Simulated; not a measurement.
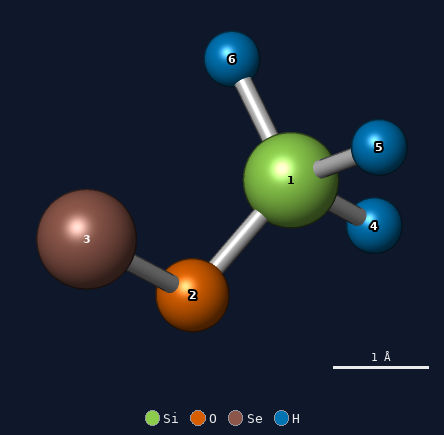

Figure 1. The structure as given in the input (ball-and-stick view, seen at a tilt; atoms are numbered from 1 in the order of the input). Bond lengths as drawn: H–Si 1.50 to 1.51 Å, O–Se 1.91 Å and O–Si 1.62 Å.

# Single-point calculation, with input and output: SiH3SeO (charge −1)

The run: single-point calculation of SiH3SeO, charge −1. Method and program: RKS r2SCAN-D4/def2-TZVPPD.

The geometry is a minimum found at another level. The geometry comes from this level: PBE0-D4/def2-TZVPD.

## The input
```yaml
crystal:
  periodic: [false, false, false]
  atoms:
    - {symbol: Si, position_ang: [-0.212608, 0.334169, -0.184638]}
    - {symbol: O, position_ang: [-0.161825, -1.286585, -0.125385]}
    - {symbol: Se, position_ang: [1.244529, -1.738359, 1.078651]}
    - {symbol: H, position_ang: [-1.329481, 0.680179, -1.140659]}
    - {symbol: H, position_ang: [1.011743, 0.996274, -0.730871]}
    - {symbol: H, position_ang: [-0.552349, 1.014322, 1.102902]}
basis:
  gaussian: {orbitals: "def2-TZVPPD.json"}
total_charge: -1
hamiltonian: {xc: r2scan, dispersion: d4}
```

Run on 2 threads of Arm Neoverse V1, 23 GiB of memory available, shared host.

Launched with:
```bash
dft run in.yaml --threads 2 --pin off --events-out ev --progress --plain --max-ram 4352MiB
```

## Log
```
Functional definition: r2SCAN
  name "r2SCAN"
  cite "Furness, Kaplan, Ning, Perdew & Sun, J. Phys. Chem. Lett. 11, 8208 (2020) doi:10.1021/acs.jpclett.0c02405"
  cite "Furness, Kaplan, Ning, Perdew & Sun, J. Phys. Chem. Lett. 11, 9248 (2020) doi:10.1021/acs.jpclett.0c03077"
  parent r2scan
  parameter k0 = 0.174
  parameter k1 = 0.065
  parameter a1 = 4.9479
  exchange = r2scan_x(k0 = k0, k1 = k1, a1 = a1)
  correlation = r2scan_c
1089 factors; their error is unknown
mean field evaluation 1: about -75323.3769 eV, gradient 2.0e1 eV
mean field evaluation 2: about -75323.5752 eV, gradient 1.6e1 eV
mean field evaluation 4: about -75324.0685 eV, gradient 3.1e0 eV
mean field evaluation 8: about -75324.0848 eV, gradient 3.4e-2 eV
mean field evaluation 16: about -75324.0583 eV, gradient 2.9e-5 eV
mean field -75324.05833010 eV, -2768.1080871509 hartree, gradient 2.9e-5 eV, S^2 0.000000; 0 other end points of the search recorded, 0 dependent functions left out
reference -75324.05834953 eV, -2768.1080878646 hartree; 30, 30 occupied and 166, 166 virtual orbitals, 1089 factors
Total energy: -75324.09199834 eV, -2768.1093244356 hartree
```

## Results in brief

| quantity | value |
| --- | --- |
| outcome | converged |
| total energy | −75324.0920 eV |
| mean-field energy | −75324.0583 eV |
| dispersion energy | −0.0336 eV |
| SCF solution under orbital rotations | stable |
| wall time | 5.5 s (CPU time 10 s) |
| peak memory | 0.25 GiB |
